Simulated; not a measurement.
# Al₂O₃: the ²⁷Al central transition at 9.4 and 18.8 T

Al₂O₃ (space group P6̄m2, No. 187). The field gradients at the nuclei come from a PBEsol calculation by the program. ²⁷Al has spin 5/2. Drawn is its central transition under fast spinning, to second order in the quadrupolar coupling, with 2.6 ppm of broadening; dotted lines mark the isotropic shift.

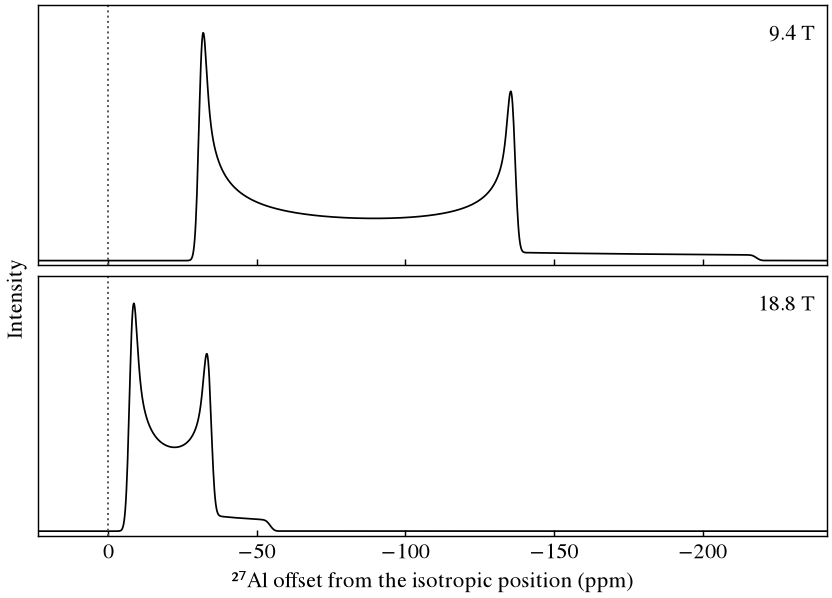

| site | neighbours | atoms in the computed cell | C_Q (MHz) | η |
| --- | --- | --- | --- | --- |
| Al | three O at 1.80 Å | 2 | 12.58 | 0.00 |

One site gives one such line: its steps and horns come from crystallites in all orientations, not from several sites. The second-order effect pulls the line to the right of its isotropic position, the centre of gravity of Al by 87.2 ppm at 9.4 T and by 21.8 ppm at 18.8 T. In ppm it falls with the square of the field, so the width shrinks by the same factor, 4.0. Al₂O₃ normally takes another structure (R3̄c).

Measured cost: 2.3 s on 4 threads of Arm Neoverse N1, shared host (SCF and fields at the nuclei, PBEsol, Al2O3, 5 atoms, k-mesh 7×7×2, cutoff 420 eV).
